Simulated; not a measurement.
# PC5: one candidate of a structure search, part 2 of 4

Aim: relax a trial structure of PC5 and see where it ends.

DFT PBE, scalar-relativistic, plane waves, PAW. Earlier steps stand in the parts before.

## 4. Rough relaxation on the coarse mesh

Input file input.yaml:

```yaml
crystal:
  lattice:
    - [0.0, 3.53039555, 3.53039555]
    - [3.53039555, 0.0, 3.53039555]
    - [3.53039555, 3.53039555, 0.0]
  atoms:
    - { symbol: P, position: [0.25, 0.25, 0.25] }
    - { symbol: C, position: [0.37273282, 0.87575573, 0.87575573] }
    - { symbol: C, position: [0.87575573, 0.37273282, 0.87575573] }
    - { symbol: C, position: [0.87575573, 0.87575573, 0.37273282] }
    - { symbol: C, position: [0.87575573, 0.87575573, 0.87575573] }
    - { symbol: C, position: [0.5, 0.5, 0.5] }
basis:
  ecutwfc: 420
kpoints:
  mp_grid: { grid: [4, 4, 4] }
hamiltonian:
  xc: pbe
scf:
  occupations: { method: gaussian, width: 0.1 }
  lower_state_search: "off"
output:
  forces: true
  stress: true
  eigenvalues: true
relax:
  adjacent_minimum: "off"
  f_tol: 0.04
  max_steps: 70
  cell: { stress_tol: 0.4 }
```

On the command line:

```console
> dft run input.yaml --threads 1 --pin off --max-ram 2560MiB --backend cpu --events-out ev --progress --plain --runs-dir out
```

What it wrote:

```text
Warning: RAYON_NUM_THREADS=1 ignored (pool sized by the plan → 1); use --threads N
Engine: dft, aarch64-unknown-linux-gnu
Pseudopotentials: kind: paw
Pseudopotential: P, paw, valence charge 5, recommended cutoff 420 eV (normal), P.paw
Pseudopotential: C, paw, valence charge 4, recommended cutoff 420 eV (normal), C.paw
Functional definition: PBE
  parameter kappa = 0.804
  parameter beta = 0.06672455060314922
  exchange = pbe_x(kappa = kappa, mu = beta*pi^2/3)
  correlation = pbe_c(beta = beta)
Crystal: 6 atoms, lattice volume = 88.004 Å³
Basis set: ecut = 420 eV, 1759 PW (Γ), exchange–correlation on 72×72×72 points (8 copies of the dense FFT grid, shifted against one another)
Bands: 19, of which v1, the nominal top of the filled ones, is band 13 counted from 1 (12 counted from 0)
Symmetry: 24 space group operations
Space group: F-43m (ITA 216), of the structure as read, at distance tolerance 4.4e-5 Å
k-points: 8 of 64 (time reversal used)
Non-local potential: P, projectors of the file, l = 0: 2, l = 1: 2, l = 2: 2
Non-local potential: C, projectors of the file, l = 0: 2, l = 1: 2, l = 2: 1
PAW form: soft (Blöchl's): semilocal exchange-correlation on the pseudo side does not see the compensation charge
PAW one-centre angular grid: P, 110 points (default); XC on 64 Gauss nodes
PAW one-centre angular grid: C, 110 points (default); XC on 64 Gauss nodes
Initial density: superposition of atomic densities (neutral atoms: chi_scale 0, normalization atom), corrected by the library's trained network
Initial wavefunctions: pseudopotential atomic-orbital guess
Functional: x = pbe(κ = 0.804, μ = 0.2195149727645171), c = pbe(β = 0.06672455060314922)
SCF iter   1: F=—  HF=-1981.777807 eV  |F-HF|=—  |Δ(HF+E_count)|=         —  Δρ=3.77e-3  dr2=3.00e-2  ethr=1.77e-3  ⟨swp⟩=6.1  Hψ=701  notcnv=0
preconditioner: auto → none  [insulator: Δε(μ)=0.108 eV  Ē_g=6.601 eV  σ=0.100 eV  W_gap=0.50  n_scr=14 (ndim 8)  ℏωp=19.8 eV  f_vac=0.000  D(μ)=7.21/eV (n_scr^D=64)  ε∞_Penn≈10.0]
SCF iter   2: F=—  HF=-1981.770064 eV  |F-HF|=—  |Δ(HF+E_count)|=   7.74e-3  Δρ=1.07e-3  dr2=1.75e-3  ethr=1.20e-4  ⟨swp⟩=2.0  Hψ=252  notcnv=0  defer=1
SCF iter   3: F=—  HF=-1981.770105 eV  |F-HF|=—  |Δ(HF+E_count)|=   4.12e-5  Δρ=2.57e-4  dr2=3.05e-5  ethr=7.00e-6  ⟨swp⟩=2.1  Hψ=207  notcnv=0  defer=1
SCF iter   4: F=—  HF=-1981.770163 eV  |F-HF|=—  |Δ(HF+E_count)|=   5.77e-5  Δρ=9.32e-5  dr2=1.15e-5  ethr=1.22e-7  ⟨swp⟩=2.0  Hψ=242  notcnv=0  defer=1
iter 5 did not close the SCF: its close was put off for the readings that it lacked (scf_convergence_deferred on its scf_iter line)
SCF iter   5: F=-1981.770160 eV  HF=-1981.770160 eV  |F-HF|=1.09e-7  |Δ(HF+E_count)|=   2.35e-6  Δρ=1.25e-5  dr2=4.98e-8  ethr=4.60e-8  ⟨swp⟩=2.0  Hψ=222  notcnv=0  defer=1
SCF iter   6: F=-1981.770160 eV  HF=-1981.770160 eV  |F-HF|=5.92e-9  |Δ(HF+E_count)|=   1.15e-7  Δρ=3.07e-6  dr2=3.96e-9  ethr=1.99e-10  ⟨swp⟩=6.9  Hψ=825  notcnv=0
SCF 1 converged in 6 iterations: F = -1981.770160 eV  dr2 = 3.96e-9
relax step   1: F+E_penalty+E_count = -1981.77016048 eV  Δ(F+E_penalty+E_count) = +0.000e0 eV  max|allowed force component| = 1.281e-1 eV/Å  Δτ_max = 0.0000 Å  P = -25.392 GPa  Ω = 88.004 Å³  (6 SCF iters, dr2 threshold 1.00e-7 eV, accepted)
Crystal: 6 atoms, lattice volume = 75.745 Å³
Basis set: ecut = 420 eV, 1459 PW (Γ), exchange–correlation on 72×72×72 points (8 copies of the dense FFT grid, shifted against one another)
Initial density: handed on by an earlier stage of this run
Initial wavefunctions: those handed on with the density
iter 1 solved again at ethr=1.64e-4 eV; its pass at ethr=3.10e-3 eV (dr2=4.09e-2 eV) is discarded
SCF iter   1: F=—  HF=-1983.735886 eV  |F-HF|=—  |Δ(HF+E_count)|=         —  Δρ=5.34e-3  dr2=4.08e-2  ethr=1.64e-4  ⟨swp⟩=1.8  Hψ=1131  notcnv=0
preconditioner: auto → Kerker (q_TF=auto, 2.268 Å⁻¹)  [metal: Δε(μ)=0.048 eV  Ē_g=7.123 eV  σ=0.100 eV  W_gap=0.25  n_scr=14 (ndim 8)  ℏωp=21.3 eV  f_vac=0.000  D(μ)=5.68/eV (n_scr^D=58)]
SCF iter   2: F=—  HF=-1983.731069 eV  |F-HF|=—  |Δ(HF+E_count)|=   4.82e-3  Δρ=2.80e-3  dr2=1.18e-2  ethr=1.63e-4  ⟨swp⟩=1.2  Hψ=154  notcnv=0
SCF iter   3: F=—  HF=-1983.729433 eV  |F-HF|=—  |Δ(HF+E_count)|=   1.64e-3  Δρ=3.35e-4  dr2=4.94e-5  ethr=4.71e-5  ⟨swp⟩=2.2  Hψ=215  notcnv=0
SCF iter   4: F=—  HF=-1983.729464 eV  |F-HF|=—  |Δ(HF+E_count)|=   3.05e-5  Δρ=8.77e-5  dr2=9.98e-6  ethr=1.98e-7  ⟨swp⟩=2.4  Hψ=254  notcnv=0
iter 5 did not close the SCF: its close was put off for the readings that it lacked (scf_convergence_deferred on its scf_iter line)
SCF iter   5: F=-1983.729463 eV  HF=-1983.729463 eV  |F-HF|=1.30e-8  |Δ(HF+E_count)|=   1.07e-6  Δρ=7.85e-6  dr2=5.13e-8  ethr=3.99e-8  ⟨swp⟩=2.2  Hψ=223  notcnv=0
SCF iter   6: F=-1983.729463 eV  HF=-1983.729463 eV  |F-HF|=6.32e-10  |Δ(HF+E_count)|=   7.48e-9  Δρ=1.45e-6  dr2=1.54e-9  ethr=2.05e-10  ⟨swp⟩=3.5  Hψ=680  notcnv=0
SCF 2 converged in 6 iterations: F = -1983.729463 eV  dr2 = 1.54e-9
relax step   2: F+E_penalty+E_count = -1983.72946269 eV  Δ(F+E_penalty+E_count) = -1.959e0 eV  max|allowed force component| = 2.933e-1 eV/Å  Δτ_max = 0.0098 Å  P = -24.737 GPa  Ω = 75.745 Å³  energy of the carried Pulay correction = +1.799e-2 eV  (6 SCF iters, dr2 threshold 6.00e-7 eV, accepted)
Crystal: 6 atoms, lattice volume = 64.687 Å³
Basis set: ecut = 420 eV, 1243 PW (Γ), exchange–correlation on 72×72×72 points (8 copies of the dense FFT grid, shifted against one another)
iter 1 solved again at ethr=7.29e-4 eV; its pass at ethr=3.10e-3 eV (dr2=1.82e-1 eV) is discarded
SCF iter   1: F=—  HF=-1985.663918 eV  |F-HF|=—  |Δ(HF+E_count)|=         —  Δρ=1.47e-2  dr2=1.83e-1  ethr=7.29e-4  ⟨swp⟩=1.0  Hψ=1180  notcnv=0
preconditioner: auto → none  [insulator: Δε(μ)=0.214 eV  Ē_g=7.863 eV  σ=0.100 eV  W_gap=0.70  n_scr=14 (ndim 8)  ℏωp=23.1 eV  f_vac=0.000  D(μ)=2.31/eV (n_scr^D=14)  ε∞_Penn≈9.6]
SCF iter   2: F=—  HF=-1985.635478 eV  |F-HF|=—  |Δ(HF+E_count)|=   2.84e-2  Δρ=4.26e-3  dr2=1.56e-2  ethr=7.29e-4  ⟨swp⟩=2.5  Hψ=221  notcnv=0
SCF iter   3: F=—  HF=-1985.633993 eV  |F-HF|=—  |Δ(HF+E_count)|=   1.49e-3  Δρ=1.70e-3  dr2=1.15e-3  ethr=6.25e-5  ⟨swp⟩=2.4  Hψ=230  notcnv=0
SCF iter   4: F=—  HF=-1985.633866 eV  |F-HF|=—  |Δ(HF+E_count)|=   1.26e-4  Δρ=4.35e-4  dr2=5.13e-5  ethr=4.60e-6  ⟨swp⟩=2.2  Hψ=238  notcnv=0
SCF iter   5: F=—  HF=-1985.633903 eV  |F-HF|=—  |Δ(HF+E_count)|=   3.69e-5  Δρ=2.88e-5  dr2=4.11e-7  ethr=2.05e-7  ⟨swp⟩=2.4  Hψ=256  notcnv=0
SCF iter   6: F=-1985.633903 eV  HF=-1985.633903 eV  |F-HF|=5.59e-9  |Δ(HF+E_count)|=   2.37e-7  Δρ=5.50e-6  dr2=1.05e-8  ethr=1.64e-9  ⟨swp⟩=3.8  Hψ=741  notcnv=0
SCF 3 converged in 6 iterations: F = -1985.633903 eV  dr2 = 1.05e-8
relax step   3: F+E_penalty+E_count = -1985.63390345 eV  Δ(F+E_penalty+E_count) = -1.904e0 eV  max|allowed force component| = 1.052e0 eV/Å  Δτ_max = 0.0590 Å  P = -21.276 GPa  Ω = 64.687 Å³  energy of the carried Pulay correction = +3.670e-2 eV  (6 SCF iters, dr2 threshold 6.00e-7 eV, accepted)
[... 11 lines left out ...]
relax step   4: F+E_penalty+E_count = -1988.21776299 eV  Δ(F+E_penalty+E_count) = -2.584e0 eV  max|allowed force component| = 1.958e0 eV/Å  Δτ_max = 0.1509 Å  P = -7.013 GPa  Ω = 54.664 Å³  energy of the carried Pulay correction = +5.616e-2 eV  (7 SCF iters, dr2 threshold 6.00e-7 eV, accepted)
[... 12 lines left out ...]
relax step   5: F+E_penalty+E_count = -1988.67691418 eV  Δ(F+E_penalty+E_count) = -4.592e-1 eV  max|allowed force component| = 2.032e0 eV/Å  Δτ_max = 0.1948 Å  P = +31.853 GPa  Ω = 48.948 Å³  energy of the carried Pulay correction = +6.852e-2 eV  (7 SCF iters, dr2 threshold 6.00e-7 eV, accepted)
[... 11 lines left out ...]
relax step   6: F+E_penalty+E_count = -1989.35249697 eV  Δ(F+E_penalty+E_count) = -6.756e-1 eV  max|allowed force component| = 7.769e-1 eV/Å  Δτ_max = 0.0498 Å  P = -5.072 GPa  Ω = 58.179 Å³  energy of the carried Pulay correction = +4.904e-2 eV  (7 SCF iters, dr2 threshold 6.00e-7 eV, accepted)
[... 11 lines left out ...]
relax step   7: F+E_penalty+E_count = -1988.84527162 eV  Δ(F+E_penalty+E_count) = +5.072e-1 eV  max|allowed force component| = 1.666e0 eV/Å  Δτ_max = 0.1408 Å  P = -1.983 GPa  Ω = 66.959 Å³  energy of the carried Pulay correction = +3.264e-2 eV  (7 SCF iters, dr2 threshold 6.00e-7 eV, rejected (line search))
[... 12 lines left out ...]
relax step   8: F+E_penalty+E_count = -1989.44935497 eV  Δ(F+E_penalty+E_count) = -9.686e-2 eV  max|allowed force component| = 2.941e-1 eV/Å  Δτ_max = 0.0253 Å  P = -1.587 GPa  Ω = 57.622 Å³  energy of the carried Pulay correction = +5.014e-2 eV  (8 SCF iters, accepted)
[... 11 lines left out ...]
relax step   9: F+E_penalty+E_count = -1989.46099859 eV  Δ(F+E_penalty+E_count) = -1.164e-2 eV  max|allowed force component| = 2.044e-2 eV/Å  Δτ_max = 0.0140 Å  P = +0.013 GPa  Ω = 57.660 Å³  energy of the carried Pulay correction = +5.007e-2 eV  (6 SCF iters, dr2 threshold 6.00e-7 eV, accepted)
Basis set: ecut = 420 eV, 1139 PW (Γ), exchange–correlation on 60×60×60 points (8 copies of the dense FFT grid, shifted against one another)
Initial wavefunctions: pseudopotential atomic-orbital guess (no wavefunctions were taken with the density)
iter 1 solved again at ethr=2.90e-7 eV; its pass at ethr=3.10e-3 eV (dr2=7.25e-5 eV) is discarded
SCF iter   1: F=—  HF=-1989.445381 eV  |F-HF|=—  |Δ(HF+E_count)|=         —  Δρ=6.75e-4  dr2=3.79e-5  ethr=2.90e-7  ⟨swp⟩=3.1  Hψ=1282  notcnv=0
preconditioner: auto → none  [insulator: Δε(μ)=0.363 eV  Ē_g=9.216 eV  σ=0.100 eV  W_gap=0.64  n_scr=14 (ndim 8)  ℏωp=24.5 eV  f_vac=0.000  D(μ)=3.64/eV (n_scr^D=26)  ε∞_Penn≈8.0]
SCF iter   2: F=—  HF=-1989.445461 eV  |F-HF|=—  |Δ(HF+E_count)|=   7.94e-5  Δρ=3.37e-4  dr2=8.32e-6  ethr=1.52e-7  ⟨swp⟩=2.0  Hψ=241  notcnv=0
SCF iter   3: F=—  HF=-1989.445495 eV  |F-HF|=—  |Δ(HF+E_count)|=   3.43e-5  Δρ=2.39e-5  dr2=1.17e-7  ethr=3.33e-8  ⟨swp⟩=2.1  Hψ=242  notcnv=0
SCF iter   4: F=—  HF=-1989.445490 eV  |F-HF|=—  |Δ(HF+E_count)|=   5.50e-6  Δρ=7.65e-6  dr2=3.56e-8  ethr=4.67e-10  ⟨swp⟩=2.0  Hψ=255  notcnv=0
iter 5 did not close the SCF: its close was put off for the readings that it lacked (scf_convergence_deferred on its scf_iter line)
SCF iter   5: F=-1989.445490 eV  HF=-1989.445490 eV  |F-HF|=3.69e-10  |Δ(HF+E_count)|=   7.81e-9  Δρ=1.28e-6  dr2=3.05e-10  ethr=1.42e-10  ⟨swp⟩=2.0  Hψ=231  notcnv=0
SCF iter   6: F=-1989.445490 eV  HF=-1989.445490 eV  |F-HF|=5.23e-12  |Δ(HF+E_count)|=  4.65e-10  Δρ=1.65e-7  dr2=1.42e-11  ethr=1.22e-12  ⟨swp⟩=4.8  Hψ=745  notcnv=0
SCF 10 converged in 6 iterations: F = -1989.445490 eV  dr2 = 1.42e-11
relax step  10: F+E_penalty+E_count = -1989.44548960 eV  Δ(F+E_penalty+E_count) = +1.551e-2 eV  max|allowed force component| = 1.979e-2 eV/Å  Δτ_max = 0.0000 Å  P = -0.313 GPa  Ω = 57.660 Å³  stress off target by 3.13e-1 GPa  SCF on the basis re-selected at this cell (its energy is not comparable with the rows above)  (6 SCF iters)
basis re-selected at this cell: Δ(F+E_penalty+E_count) = +1.551e-2 eV, ΔP = -0.325 GPa vs the last step (what re-selecting the basis moved, of the pressure what is left beyond the Pulay correction that the steps carried, after the strain that the cell walked since its last selection, with what the two solves' SCF thresholds leave and, on support functions, any second-order correction that the steps lacked; it is no measure of the basis error at this ecutwfc). The dense FFT grid was sized anew with the basis: this SCF ran on 30×30×30 points, the steps before it on 36×36×36, so part of this shift can come from that change (see relax.cell in the input reference). This SCF's stress stands 3.13e-1 GPa from its target on what of the cell is left free (relax.cell.stress_tol is 4.00e-1 GPa) and its largest allowed force component is 1.98e-2 eV/Å (relax.f_tol is 4.00e-2 eV/Å): within both
SCF converged after 6 iterations
Free energy (F): -1989.445490 eV
Harris-Foulkes:  -1989.445490 eV  (|F-HF|=5.23e-12)
Internal energy: -1989.427288 eV  (E = F + TS)
E sigma→0 (E₀):  -1989.436389 eV
Entropy (-TS):   -0.018202 eV (-3.034 meV/atom)
Fermi energy:    7.782886 eV
--- Per-component energies (eV) ---
  E_band       = 28.632955
  E_kinetic    = 475.741432
  E_local      = -500.846004  (includes V_loc(G=0)·N_el)
  E_nonlocal   = 174.247516
  E_hartree    = 128.474911
  E_xc         = -291.879198
  E_vxc        = -345.520121  (∫ρ·V_xc dr)
  E_paw        = -1058.337715  (= ΣΔE_a)
  E_vpaw       = -31.939727  (= ΣTr[D̂ρ^β])
  E_aug_tail   = 0.000018  (compensation charges beyond the density's cutoff)
  E_ewald      = -916.828248
  E_smearing   = -0.018202  (= −TS)
  E_closure    = -0.000000  (closes the sum)
  Σ components = -1989.445490   (vs F -1989.445490, Δ=0.00e0)
--- Forces (eV/Å), atoms counted from 1 ---
  atom   1  P     -0.00000000     0.00000000     0.00000000
  atom   2  C     -0.01978553     0.01978553     0.01978553
  atom   3  C      0.01978553    -0.01978553     0.01978553
  atom   4  C      0.01978553     0.01978553    -0.01978553
  atom   5  C     -0.01978553    -0.01978553    -0.01978553
  atom   6  C      0.00000000    -0.00000000    -0.00000000
  max |Σ_I F_I| component: 6.97e-16 eV/Å
--- Stress (GPa, compression-positive) ---
       -0.312803      -0.000000       0.000000
       -0.000000      -0.312803      -0.000000
        0.000000      -0.000000      -0.312803
  P = ⅓ Tr σ = -0.3128 GPa (-3.128 kbar)
--- Band table (eV; the first three rows and the last of 8) ---
  k-point 0: bands = ["-12.4963", "-4.1085", "-1.0575", "-1.0575", "-1.0575", "1.1799", "3.9228", "3.9228", "3.9228", "4.5145", "5.5657", "5.5657", "6.7125", "6.7125", "6.7125", "11.4765", "11.4765", "11.4765", "16.0752"]
  k-point 1: bands = ["-12.3438", "-4.7325", "-1.2158", "-1.2158", "-0.9990", "0.6500", "3.4372", "3.7337", "3.7337", "5.4271", "5.4271", "6.4639", "8.1215", "8.4740", "8.4740", "10.3023", "10.7918", "10.7918", "15.0353"]
  k-point 2: bands = ["-12.1776", "-5.2567", "-1.4557", "-1.3476", "-1.3476", "0.7540", "3.1792", "3.1792", "4.1668", "6.4027", "7.0463", "7.0463", "8.7478", "8.7478", "9.3759", "9.9440", "9.9440", "10.4591", "14.6666"]
  k-point 7: bands = ["-12.0791", "-4.7031", "-3.3269", "-2.6840", "-0.1719", "1.8619", "2.3117", "3.9971", "6.0720", "6.5379", "6.9134", "7.2066", "7.7199", "8.7478", "9.3807", "10.4555", "10.5511", "10.8433", "13.2694"]
--- Relaxed structure (9 steps of the walk, 8 accepted, 1 SCFs on fresh bases) ---
  F+E_penalty+E_count = -1989.44548960 eV   max|allowed force component| = 1.979e-2 eV/Å   (the final SCF, on the basis selected at the relaxed cell)
  cell:  # Å, volume = 57.6605 Å³
    - [6.2513050656421065e-34, 3.066309946443227, 3.066309946443227]
    - [3.066309946443227, -3.0336640947786323e-33, 3.066309946443227]
    - [3.066309946443227, 3.066309946443227, 3.6333119790968626e-33]
  atoms:
    - { symbol: P, position: [0.24999999999999997, 0.24999999999999997, 0.24999999999999997] }
    - { symbol: C, position: [0.27361794854873, 0.9087940171504232, 0.9087940171504232] }
    - { symbol: C, position: [0.9087940171504232, 0.27361794854873, 0.9087940171504232] }
    - { symbol: C, position: [0.9087940171504232, 0.9087940171504232, 0.27361794854873] }
    - { symbol: C, position: [0.9087940171504232, 0.9087940171504232, 0.9087940171504232] }
    - { symbol: C, position: [0.49999999999999994, 0.49999999999999994, 0.49999999999999994] }
```

Wall time 22 s (1 thread of Arm Neoverse V1, shared host); peak memory 0.32 GiB.

The steps of the relaxation:

| step | energy from step 1 (eV/cell) | largest force component (eV/Å) | pressure (GPa) | volume (Å³) |
| --- | --- | --- | --- | --- |
| 1 | 0.0000 | 0.1281 | -25.39 | 88.00 |
| 2 | -1.9593 | 0.2933 | -24.74 | 75.75 |
| 3 | -3.8637 | 1.0521 | -21.28 | 64.69 |
| 4 | -6.4476 | 1.9578 | -7.01 | 54.66 |
| 5 | -6.9068 | 2.0323 | 31.85 | 48.95 |
| 6 | -7.5823 | 0.7769 | -5.07 | 58.18 |
| 7 | -7.0751 | 1.6661 | -1.98 | 66.96 |
| 8 | -7.6792 | 0.2941 | -1.59 | 57.62 |
| 9 | -7.6908 | 0.0204 | 0.01 | 57.66 |
| 10 | -7.6753 | 0.0198 | -0.31 | 57.66 |

Step 1 is the start. Step 10 repeats the geometry before it on a plane-wave basis chosen anew for that cell, so its energy need not be comparable with the rows above. Step 7 was tried and not accepted.

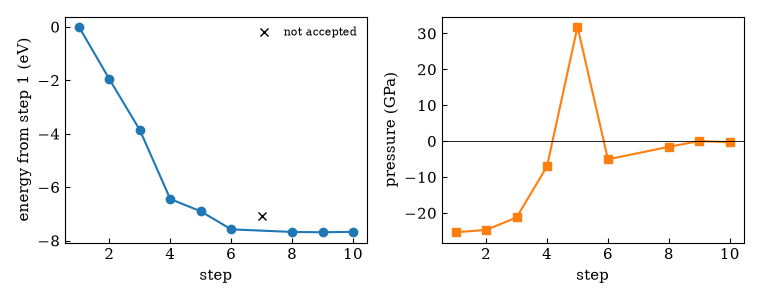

Energy and pressure along the relaxation.

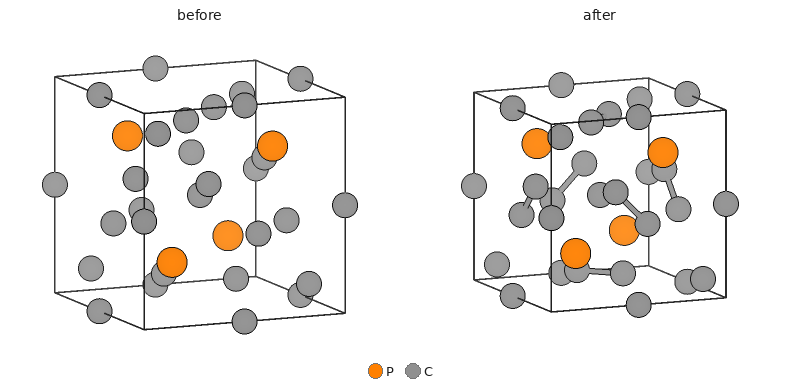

Before and after, at one scale.

Lengths and angles in the start's conventional setting:

|  | before | after | change |
| --- | --- | --- | --- |
| a (Å) | 7.061 | 6.133 | -13.1 % |
| b (Å) | 7.061 | 6.133 | -13.1 % |
| c (Å) | 7.061 | 6.133 | -13.1 % |
| volume (Å³/atom) | 14.67 | 9.61 | -34.5 % |
| shortest distance (Å) | 2.481 | 1.582 | -36.2 % |
| space group (0.01 Å) | F-43m | F-43m | same |

The run keeps the 24 symmetry operations of the start, so it could not have lowered the symmetry.

(Continued in part 3 of 4.)
